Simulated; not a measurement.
# GaC (doublet): PBE, BLYP, r2SCAN, B97M-V, PBE0, B3LYP, wB97M-V over vertical spin and charge gaps, def2-QZVPP

How well do these functionals follow the top wave-function level for GaC (doublet) over vertical spin and charge gaps?

Method: def2-QZVPP, all electrons in the functionals; program: unnamed code, Gaussian basis.

Plan: PBE, BLYP, r2SCAN, B97M-V, PBE0, B3LYP, wB97M-V, at charge 0, doublet; charge 0, quartet; charge 1, singlet; charge 1, triplet.

8 further runs of the same task are left out: 8 set aside as unsound or not needed.

### Step 1. The geometry

The geometry is a PBE0/def2-TZVP stationary point (not a proven minimum). No spin-orbit coupling is included. The filled d shell of Ga may be among the frozen orbitals whatever the setting's name suggests; the logs give the count.

2 atoms, charge 0, spin multiplicity 2.

Atoms are counted from 1 here; the program's logs count them from 0.

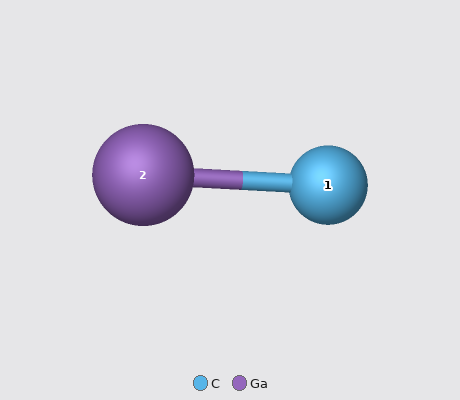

The geometry (carbon blue, gallium purple); atoms are numbered from 1 in the order of the file.

No dispersion term is added; B97M-V, wB97M-V hold VV10 nonlocal correlation. B3LYP takes the VWN-RPA correlation.

The geometry shown and the zero of energy belong to the point charge 0, doublet. The yardstick, RCCSD(T), and other wave-function levels (R restricted, U unrestricted, valence and pair active spaces) come from earlier runs.

### Step 2. PBE, charge 0, doublet

in.yaml

```yaml
crystal:
  periodic: [false, false, false]
  atoms:
    - {symbol: C, position_ang: [0.000000, 0.000000, 0.000000]}
    - {symbol: Ga, position_ang: [0.000000, 0.000000, 1.987400]}
basis:
  gaussian: {orbitals: "def2-QZVPP.json"}
magnetization: {spin_polarized: true, initial_magnetization: 1}
hamiltonian: {xc: {name: PBE}}
output: {orbitals: {seedname: orbitals}}
```

Command:

```sh
dft run in.yaml --threads 1 --pin off --events-out ev --progress --plain --max-ram 2393MiB
```

Output, shortened:

```text
Functional definition: PBE
  name "PBE"
  cite "Perdew, Burke & Ernzerhof, Phys. Rev. Lett. 77, 3865 (1996) doi:10.1103/PhysRevLett.77.3865"
  parent pbe
[...]
676 factors; their error is unknown
[...]
mean field -53401.57946496 eV, -1962.4718484465 hartree, gradient 4.3e-6 eV, S^2 1.762330; 10 other end points of the search recorded, 0 dependent functions left out
reference -53401.57950048 eV, -1962.4718497521 hartree; 19, 18 occupied and 127, 128 virtual orbitals, 676 factors
Total energy: -53401.57950048 eV, -1962.4718497521 hartree
```

Wall time 37 s (1 thread of Arm Neoverse V1, shared host); peak memory 0.27 GiB.

From the report: ⟨S²⟩ of the determinant 1.762 (pure doublet: 0.75). The determinant is far from a pure spin state, so its energy mixes those of several spin states (harmless only where they are near-degenerate, as at dissociation).

### Step 3. PBE, charge 0, quartet

in.yaml: that of step 2 with these lines changed.

```diff
@@ -7,3 +7,3 @@
   gaussian: {orbitals: "def2-QZVPP.json"}
-magnetization: {spin_polarized: true, initial_magnetization: 1}
+magnetization: {spin_polarized: true, initial_magnetization: 3}
 hamiltonian: {xc: {name: PBE}}
```

The command is unchanged.

Output, shortened:

```text
Functional definition: PBE
  name "PBE"
  cite "Perdew, Burke & Ernzerhof, Phys. Rev. Lett. 77, 3865 (1996) doi:10.1103/PhysRevLett.77.3865"
  parent pbe
[...]
676 factors; their error is unknown
[...]
mean field -53402.05664929 eV, -1962.4893846475 hartree, gradient 2.2e-5 eV, S^2 3.753489; 0 other end points of the search recorded, 0 dependent functions left out
reference -53402.05668682 eV, -1962.4893860265 hartree; 20, 17 occupied and 126, 129 virtual orbitals, 676 factors
Total energy: -53402.05668682 eV, -1962.4893860265 hartree
```

Wall time 3.6 s (1 thread of Arm Neoverse V1, shared host).

From the report: ⟨S²⟩ of the determinant 3.753 (pure quartet: 3.75).

From charge 0, doublet: -0.477 eV.

### Step 4. PBE, charge 1, singlet

in.yaml: that of step 3 with these lines changed.

```diff
@@ -7,3 +7,4 @@
   gaussian: {orbitals: "def2-QZVPP.json"}
-magnetization: {spin_polarized: true, initial_magnetization: 3}
+total_charge: 1
+magnetization: {spin_polarized: true, initial_magnetization: 0}
 hamiltonian: {xc: {name: PBE}}
```

Launched as before.

Output, shortened:

```text
Functional definition: PBE
  name "PBE"
  cite "Perdew, Burke & Ernzerhof, Phys. Rev. Lett. 77, 3865 (1996) doi:10.1103/PhysRevLett.77.3865"
  parent pbe
[...]
676 factors; their error is unknown
[...]
mean field -53392.88500160 eV, -1962.1523328117 hartree, gradient 5.5e-6 eV, S^2 1.004951; 14 other end points of the search recorded, 0 dependent functions left out
reference -53392.88504215 eV, -1962.1523343015 hartree; 18, 18 occupied and 128, 128 virtual orbitals, 676 factors
Total energy: -53392.88504215 eV, -1962.1523343015 hartree
```

Wall time 34 s (1 thread of Arm Neoverse V1, shared host); peak memory 0.28 GiB.

From the report: ⟨S²⟩ of the determinant 1.005 (pure singlet: 0.00). The determinant is far from a pure spin state, so its energy mixes those of several spin states (harmless only where they are near-degenerate, as at dissociation).

From charge 0, doublet: +8.694 eV.

### Step 5. PBE, charge 1, triplet

in.yaml: that of step 4 with these lines changed.

```diff
@@ -8,3 +8,3 @@
 total_charge: 1
-magnetization: {spin_polarized: true, initial_magnetization: 0}
+magnetization: {spin_polarized: true, initial_magnetization: 2}
 hamiltonian: {xc: {name: PBE}}
```

Launched as before.

Output, shortened:

```text
Functional definition: PBE
  name "PBE"
  cite "Perdew, Burke & Ernzerhof, Phys. Rev. Lett. 77, 3865 (1996) doi:10.1103/PhysRevLett.77.3865"
  parent pbe
[...]
676 factors; their error is unknown
[...]
mean field -53393.24851701 eV, -1962.1656917564 hartree, gradient 8.4e-6 eV, S^2 2.049418; 6 other end points of the search recorded, 0 dependent functions left out
reference -53393.24855901 eV, -1962.1656932999 hartree; 19, 17 occupied and 127, 129 virtual orbitals, 676 factors
Total energy: -53393.24855901 eV, -1962.1656932999 hartree
```

Run time: 9.5 s. Hardware: 1 thread of Arm Neoverse V1, shared host.

From the report: ⟨S²⟩ of the determinant 2.049 (pure triplet: 2.00).

From charge 0, doublet: +8.331 eV.

### Step 6. BLYP, charge 0, doublet

in.yaml

```yaml
crystal:
  periodic: [false, false, false]
  atoms:
    - {symbol: C, position_ang: [0.000000, 0.000000, 0.000000]}
    - {symbol: Ga, position_ang: [0.000000, 0.000000, 1.987400]}
basis:
  gaussian: {orbitals: "def2-QZVPP.json"}
magnetization: {spin_polarized: true, initial_magnetization: 1}
hamiltonian: {xc: {name: BLYP}}
```

Same command.

Output, shortened:

```text
Functional definition: BLYP
  name "BLYP"
  cite "Becke, Phys. Rev. A 38, 3098 (1988) doi:10.1103/PhysRevA.38.3098"
  cite "Lee, Yang & Parr, Phys. Rev. B 37, 785 (1988) doi:10.1103/PhysRevB.37.785"
[...]
676 factors; their error is unknown
[...]
mean field -53412.84609374 eV, -1962.8858894176 hartree, gradient 6.9e-6 eV, S^2 1.759186; 10 other end points of the search recorded, 0 dependent functions left out
reference -53412.84633982 eV, -1962.8858984607 hartree; 19, 18 occupied and 127, 128 virtual orbitals, 676 factors
Total energy: -53412.84633982 eV, -1962.8858984607 hartree
```

It took 44 s on 1 thread of Arm Neoverse V1, shared host; peak memory 0.27 GiB.

From the report: ⟨S²⟩ of the determinant 1.759 (pure doublet: 0.75). The determinant is far from a pure spin state, so its energy mixes those of several spin states (harmless only where they are near-degenerate, as at dissociation).

### Step 7. BLYP, charge 0, quartet

in.yaml: that of step 6 with these lines changed.

```diff
@@ -7,3 +7,3 @@
   gaussian: {orbitals: "def2-QZVPP.json"}
-magnetization: {spin_polarized: true, initial_magnetization: 1}
+magnetization: {spin_polarized: true, initial_magnetization: 3}
 hamiltonian: {xc: {name: BLYP}}
```

Same command.

Output, shortened:

```text
Functional definition: BLYP
  name "BLYP"
  cite "Becke, Phys. Rev. A 38, 3098 (1988) doi:10.1103/PhysRevA.38.3098"
  cite "Lee, Yang & Parr, Phys. Rev. B 37, 785 (1988) doi:10.1103/PhysRevB.37.785"
[...]
676 factors; their error is unknown
[...]
mean field -53413.26457430 eV, -1962.9012682945 hartree, gradient 1.9e-5 eV, S^2 3.753922; 0 other end points of the search recorded, 0 dependent functions left out
reference -53413.26482169 eV, -1962.9012773857 hartree; 20, 17 occupied and 126, 129 virtual orbitals, 676 factors
Total energy: -53413.26482169 eV, -1962.9012773857 hartree
```

Wall time 3.7 s (1 thread of Arm Neoverse V1, shared host).

From the report: ⟨S²⟩ of the determinant 3.754 (pure quartet: 3.75).

From charge 0, doublet: -0.418 eV.

### Step 8. BLYP, charge 1, singlet

in.yaml: that of step 7 with these lines changed.

```diff
@@ -7,3 +7,4 @@
   gaussian: {orbitals: "def2-QZVPP.json"}
-magnetization: {spin_polarized: true, initial_magnetization: 3}
+total_charge: 1
+magnetization: {spin_polarized: true, initial_magnetization: 0}
 hamiltonian: {xc: {name: BLYP}}
```

The command is unchanged.

Output, shortened:

```text
Functional definition: BLYP
  name "BLYP"
  cite "Becke, Phys. Rev. A 38, 3098 (1988) doi:10.1103/PhysRevA.38.3098"
  cite "Lee, Yang & Parr, Phys. Rev. B 37, 785 (1988) doi:10.1103/PhysRevB.37.785"
[...]
676 factors; their error is unknown
[...]
mean field -53404.30262143 eV, -1962.5719226011 hartree, gradient 5.4e-6 eV, S^2 1.004068; 13 other end points of the search recorded, 0 dependent functions left out
reference -53404.30288944 eV, -1962.5719324502 hartree; 18, 18 occupied and 128, 128 virtual orbitals, 676 factors
Total energy: -53404.30288944 eV, -1962.5719324502 hartree
```

Run time: 39 s. Hardware: 1 thread of Arm Neoverse V1, shared host; peak memory 0.27 GiB.

From the report: ⟨S²⟩ of the determinant 1.004 (pure singlet: 0.00). The determinant is far from a pure spin state, so its energy mixes those of several spin states (harmless only where they are near-degenerate, as at dissociation).

From charge 0, doublet: +8.543 eV.

### Step 9. BLYP, charge 1, triplet

in.yaml: that of step 8 with these lines changed.

```diff
@@ -8,3 +8,3 @@
 total_charge: 1
-magnetization: {spin_polarized: true, initial_magnetization: 0}
+magnetization: {spin_polarized: true, initial_magnetization: 2}
 hamiltonian: {xc: {name: BLYP}}
```

The command is unchanged.

Output, shortened:

```text
Functional definition: BLYP
  name "BLYP"
  cite "Becke, Phys. Rev. A 38, 3098 (1988) doi:10.1103/PhysRevA.38.3098"
  cite "Lee, Yang & Parr, Phys. Rev. B 37, 785 (1988) doi:10.1103/PhysRevB.37.785"
[...]
676 factors; their error is unknown
[...]
mean field -53404.60942451 eV, -1962.5831974062 hartree, gradient 5.6e-6 eV, S^2 2.028208; 4 other end points of the search recorded, 0 dependent functions left out
reference -53404.60969368 eV, -1962.5832072981 hartree; 19, 17 occupied and 127, 129 virtual orbitals, 676 factors
Total energy: -53404.60969368 eV, -1962.5832072981 hartree
```

Run time: 10 s. Hardware: 1 thread of Arm Neoverse V1, shared host.

From the report: ⟨S²⟩ of the determinant 2.028 (pure triplet: 2.00).

From charge 0, doublet: +8.237 eV.

### Step 10. r2SCAN, charge 0, doublet

in.yaml

```yaml
crystal:
  periodic: [false, false, false]
  atoms:
    - {symbol: C, position_ang: [0.000000, 0.000000, 0.000000]}
    - {symbol: Ga, position_ang: [0.000000, 0.000000, 1.987400]}
basis:
  gaussian: {orbitals: "def2-QZVPP.json"}
magnetization: {spin_polarized: true, initial_magnetization: 1}
hamiltonian: {xc: {name: r2SCAN}}
```

Launched as before.

Output, shortened:

```text
Functional definition: r2SCAN
  name "r2SCAN"
  cite "Furness, Kaplan, Ning, Perdew & Sun, J. Phys. Chem. Lett. 11, 8208 (2020) doi:10.1021/acs.jpclett.0c02405"
  cite "Furness, Kaplan, Ning, Perdew & Sun, J. Phys. Chem. Lett. 11, 9248 (2020) doi:10.1021/acs.jpclett.0c03077"
  parent r2scan
[...]
676 factors; their error is unknown
[...]
mean field -53409.85341935 eV, -1962.7759106622 hartree, gradient 3.0e-6 eV, S^2 1.779278; 7 other end points of the search recorded, 0 dependent functions left out
reference -53409.85343691 eV, -1962.7759113074 hartree; 19, 18 occupied and 127, 128 virtual orbitals, 676 factors
Total energy: -53409.85343691 eV, -1962.7759113074 hartree
```

Wall time 97 s (1 thread of Arm Neoverse V1, shared host); peak memory 0.3 GiB.

From the report: ⟨S²⟩ of the determinant 1.779 (pure doublet: 0.75). The determinant is far from a pure spin state, so its energy mixes those of several spin states (harmless only where they are near-degenerate, as at dissociation).

### Step 11. r2SCAN, charge 0, quartet

in.yaml: that of step 10 with these lines changed.

```diff
@@ -7,3 +7,3 @@
   gaussian: {orbitals: "def2-QZVPP.json"}
-magnetization: {spin_polarized: true, initial_magnetization: 1}
+magnetization: {spin_polarized: true, initial_magnetization: 3}
 hamiltonian: {xc: {name: r2SCAN}}
```

Same command.

Output, shortened:

```text
Functional definition: r2SCAN
  name "r2SCAN"
  cite "Furness, Kaplan, Ning, Perdew & Sun, J. Phys. Chem. Lett. 11, 8208 (2020) doi:10.1021/acs.jpclett.0c02405"
  cite "Furness, Kaplan, Ning, Perdew & Sun, J. Phys. Chem. Lett. 11, 9248 (2020) doi:10.1021/acs.jpclett.0c03077"
  parent r2scan
[...]
676 factors; their error is unknown
[...]
mean field -53410.35014065 eV, -1962.7941648334 hartree, gradient 1.6e-5 eV, S^2 3.756523; 0 other end points of the search recorded, 0 dependent functions left out
reference -53410.35015729 eV, -1962.7941654450 hartree; 20, 17 occupied and 126, 129 virtual orbitals, 676 factors
Total energy: -53410.35015729 eV, -1962.7941654450 hartree
```

It took 9.5 s on 1 thread of Arm Neoverse V1, shared host.

From the report: ⟨S²⟩ of the determinant 3.757 (pure quartet: 3.75).

From charge 0, doublet: -0.497 eV.

### Step 12. r2SCAN, charge 1, singlet

in.yaml: that of step 11 with these lines changed.

```diff
@@ -7,3 +7,4 @@
   gaussian: {orbitals: "def2-QZVPP.json"}
-magnetization: {spin_polarized: true, initial_magnetization: 3}
+total_charge: 1
+magnetization: {spin_polarized: true, initial_magnetization: 0}
 hamiltonian: {xc: {name: r2SCAN}}
```

The command is unchanged.

Output, shortened:

```text
Functional definition: r2SCAN
  name "r2SCAN"
  cite "Furness, Kaplan, Ning, Perdew & Sun, J. Phys. Chem. Lett. 11, 8208 (2020) doi:10.1021/acs.jpclett.0c02405"
  cite "Furness, Kaplan, Ning, Perdew & Sun, J. Phys. Chem. Lett. 11, 9248 (2020) doi:10.1021/acs.jpclett.0c03077"
  parent r2scan
[...]
676 factors; their error is unknown
[...]
mean field -53400.97427812 eV, -1962.4496082406 hartree, gradient 9.5e-6 eV, S^2 1.010803; 14 other end points of the search recorded, 0 dependent functions left out
reference -53400.97429240 eV, -1962.4496087653 hartree; 18, 18 occupied and 128, 128 virtual orbitals, 676 factors
Total energy: -53400.97429240 eV, -1962.4496087653 hartree
```

Wall time 1.8 min (1 thread of Arm Neoverse V1, shared host); peak memory 0.32 GiB.

From the report: ⟨S²⟩ of the determinant 1.011 (pure singlet: 0.00). The determinant is far from a pure spin state, so its energy mixes those of several spin states (harmless only where they are near-degenerate, as at dissociation).

From charge 0, doublet: +8.879 eV.

### Step 13. r2SCAN, charge 1, triplet

in.yaml: that of step 12 with these lines changed.

```diff
@@ -8,3 +8,3 @@
 total_charge: 1
-magnetization: {spin_polarized: true, initial_magnetization: 0}
+magnetization: {spin_polarized: true, initial_magnetization: 2}
 hamiltonian: {xc: {name: r2SCAN}}
```

Same command.

Output, shortened:

```text
Functional definition: r2SCAN
  name "r2SCAN"
  cite "Furness, Kaplan, Ning, Perdew & Sun, J. Phys. Chem. Lett. 11, 8208 (2020) doi:10.1021/acs.jpclett.0c02405"
  cite "Furness, Kaplan, Ning, Perdew & Sun, J. Phys. Chem. Lett. 11, 9248 (2020) doi:10.1021/acs.jpclett.0c03077"
  parent r2scan
[...]
676 factors; their error is unknown
[...]
mean field -53401.43209191 eV, -1962.4664325870 hartree, gradient 3.2e-5 eV, S^2 2.198897; 6 other end points of the search recorded, 0 dependent functions left out
reference -53401.43210651 eV, -1962.4664331235 hartree; 19, 17 occupied and 127, 129 virtual orbitals, 676 factors
Total energy: -53401.43210651 eV, -1962.4664331235 hartree
```

Wall time 32 s (1 thread of Arm Neoverse V1, shared host); peak memory 0.28 GiB.

From the report: ⟨S²⟩ of the determinant 2.199 (pure triplet: 2.00).

From charge 0, doublet: +8.421 eV.

### Step 14. B97M-V, charge 0, doublet

in.yaml

```yaml
crystal:
  periodic: [false, false, false]
  atoms:
    - {symbol: C, position_ang: [0.000000, 0.000000, 0.000000]}
    - {symbol: Ga, position_ang: [0.000000, 0.000000, 1.987400]}
basis:
  gaussian: {orbitals: "def2-QZVPP.json"}
magnetization: {spin_polarized: true, initial_magnetization: 1}
hamiltonian: {xc: {name: B97M-V}}
```

The command is unchanged.

Output, shortened:

```text
Functional definition: B97M-V
  name "B97M-V"
  cite "Mardirossian & Head-Gordon, J. Chem. Phys. 142, 074111 (2015) doi:10.1063/1.4907719"
  cite "Becke, J. Chem. Phys. 107, 8554 (1997) doi:10.1063/1.475007"
  cite "Vydrov & Van Voorhis, J. Chem. Phys. 133, 244103 (2010) doi:10.1063/1.3521275"
  # Of w^i u^j: cxij and so on, Table III.
[...]
  gx(w, u) = cx00 + cx01*u + cx02*u^2 + (cx10 + cx11*u)*w
[...]
  gos(w, u) = cos00 + cos01*u + cos03*u^3 + cos10*w + cos32*w^3*u^2
[...]
      + integral(e_c_pw_mod_opposite_spin*gos(b97_w_opposite, b97_u_opposite)) + vv10(b, c)
676 factors; their error is unknown
[...]
mean field -53400.44067988 eV, -1962.4299988668 hartree, gradient 2.7e-6 eV, S^2 1.763391; 13 other end points of the search recorded, 0 dependent functions left out
reference -53400.44073036 eV, -1962.4300007221 hartree; 19, 18 occupied and 127, 128 virtual orbitals, 676 factors
Total energy: -53400.44073036 eV, -1962.4300007221 hartree
```

Run time: 2.2 min. Hardware: 1 thread of Arm Neoverse V1, shared host; peak memory 0.38 GiB.

From the report: ⟨S²⟩ of the determinant 1.763 (pure doublet: 0.75). The determinant is far from a pure spin state, so its energy mixes those of several spin states (harmless only where they are near-degenerate, as at dissociation).

### Step 15. B97M-V, charge 0, quartet

in.yaml: that of step 14 with these lines changed.

```diff
@@ -7,3 +7,3 @@
   gaussian: {orbitals: "def2-QZVPP.json"}
-magnetization: {spin_polarized: true, initial_magnetization: 1}
+magnetization: {spin_polarized: true, initial_magnetization: 3}
 hamiltonian: {xc: {name: B97M-V}}
```

Launched as before.

Output, shortened:

```text
Functional definition: B97M-V
  name "B97M-V"
  cite "Mardirossian & Head-Gordon, J. Chem. Phys. 142, 074111 (2015) doi:10.1063/1.4907719"
  cite "Becke, J. Chem. Phys. 107, 8554 (1997) doi:10.1063/1.475007"
  cite "Vydrov & Van Voorhis, J. Chem. Phys. 133, 244103 (2010) doi:10.1063/1.3521275"
  # Of w^i u^j: cxij and so on, Table III.
[...]
  gx(w, u) = cx00 + cx01*u + cx02*u^2 + (cx10 + cx11*u)*w
[...]
  gos(w, u) = cos00 + cos01*u + cos03*u^3 + cos10*w + cos32*w^3*u^2
[...]
      + integral(e_c_pw_mod_opposite_spin*gos(b97_w_opposite, b97_u_opposite)) + vv10(b, c)
676 factors; their error is unknown
[...]
mean field -53401.19779323 eV, -1962.4578222692 hartree, gradient 3.8e-5 eV, S^2 3.757982; 0 other end points of the search recorded, 0 dependent functions left out
reference -53401.19784528 eV, -1962.4578241820 hartree; 20, 17 occupied and 126, 129 virtual orbitals, 676 factors
Total energy: -53401.19784528 eV, -1962.4578241820 hartree
```

Run time: 13 s. Hardware: 1 thread of Arm Neoverse V1, shared host.

From the report: ⟨S²⟩ of the determinant 3.758 (pure quartet: 3.75).

From charge 0, doublet: -0.757 eV.

### Step 16. B97M-V, charge 1, singlet

in.yaml: that of step 15 with these lines changed.

```diff
@@ -7,3 +7,4 @@
   gaussian: {orbitals: "def2-QZVPP.json"}
-magnetization: {spin_polarized: true, initial_magnetization: 3}
+total_charge: 1
+magnetization: {spin_polarized: true, initial_magnetization: 0}
 hamiltonian: {xc: {name: B97M-V}}
```

Same command.

Output, shortened:

```text
Functional definition: B97M-V
  name "B97M-V"
  cite "Mardirossian & Head-Gordon, J. Chem. Phys. 142, 074111 (2015) doi:10.1063/1.4907719"
  cite "Becke, J. Chem. Phys. 107, 8554 (1997) doi:10.1063/1.475007"
  cite "Vydrov & Van Voorhis, J. Chem. Phys. 133, 244103 (2010) doi:10.1063/1.3521275"
  # Of w^i u^j: cxij and so on, Table III.
[...]
  gx(w, u) = cx00 + cx01*u + cx02*u^2 + (cx10 + cx11*u)*w
[...]
  gos(w, u) = cos00 + cos01*u + cos03*u^3 + cos10*w + cos32*w^3*u^2
[...]
      + integral(e_c_pw_mod_opposite_spin*gos(b97_w_opposite, b97_u_opposite)) + vv10(b, c)
676 factors; their error is unknown
[...]
mean field -53391.78083036 eV, -1962.1117552669 hartree, gradient 1.4e-5 eV, S^2 1.004959; 15 other end points of the search recorded, 0 dependent functions left out
reference -53391.78088814 eV, -1962.1117573902 hartree; 18, 18 occupied and 128, 128 virtual orbitals, 676 factors
Total energy: -53391.78088814 eV, -1962.1117573902 hartree
```

It took 2.2 min on 1 thread of Arm Neoverse V1, shared host; peak memory 0.37 GiB.

From the report: ⟨S²⟩ of the determinant 1.005 (pure singlet: 0.00). The determinant is far from a pure spin state, so its energy mixes those of several spin states (harmless only where they are near-degenerate, as at dissociation).

From charge 0, doublet: +8.660 eV.

### Step 17. B97M-V, charge 1, triplet

in.yaml: that of step 16 with these lines changed.

```diff
@@ -8,3 +8,3 @@
 total_charge: 1
-magnetization: {spin_polarized: true, initial_magnetization: 0}
+magnetization: {spin_polarized: true, initial_magnetization: 2}
 hamiltonian: {xc: {name: B97M-V}}
```

Launched as before.

Output, shortened:

```text
Functional definition: B97M-V
  name "B97M-V"
  cite "Mardirossian & Head-Gordon, J. Chem. Phys. 142, 074111 (2015) doi:10.1063/1.4907719"
  cite "Becke, J. Chem. Phys. 107, 8554 (1997) doi:10.1063/1.475007"
  cite "Vydrov & Van Voorhis, J. Chem. Phys. 133, 244103 (2010) doi:10.1063/1.3521275"
  # Of w^i u^j: cxij and so on, Table III.
[...]
  gx(w, u) = cx00 + cx01*u + cx02*u^2 + (cx10 + cx11*u)*w
[...]
  gos(w, u) = cos00 + cos01*u + cos03*u^3 + cos10*w + cos32*w^3*u^2
[...]
      + integral(e_c_pw_mod_opposite_spin*gos(b97_w_opposite, b97_u_opposite)) + vv10(b, c)
676 factors; their error is unknown
[...]
mean field -53392.38127631 eV, -1962.1338212486 hartree, gradient 1.0e-5 eV, S^2 2.082131; 4 other end points of the search recorded, 0 dependent functions left out
reference -53392.38133501 eV, -1962.1338234057 hartree; 19, 17 occupied and 127, 129 virtual orbitals, 676 factors
Total energy: -53392.38133501 eV, -1962.1338234057 hartree
```

Run time: 32 s. Hardware: 1 thread of Arm Neoverse V1, shared host; peak memory 0.31 GiB.

From the report: ⟨S²⟩ of the determinant 2.082 (pure triplet: 2.00).

From charge 0, doublet: +8.059 eV.

(Continued in part 2 of 2.)
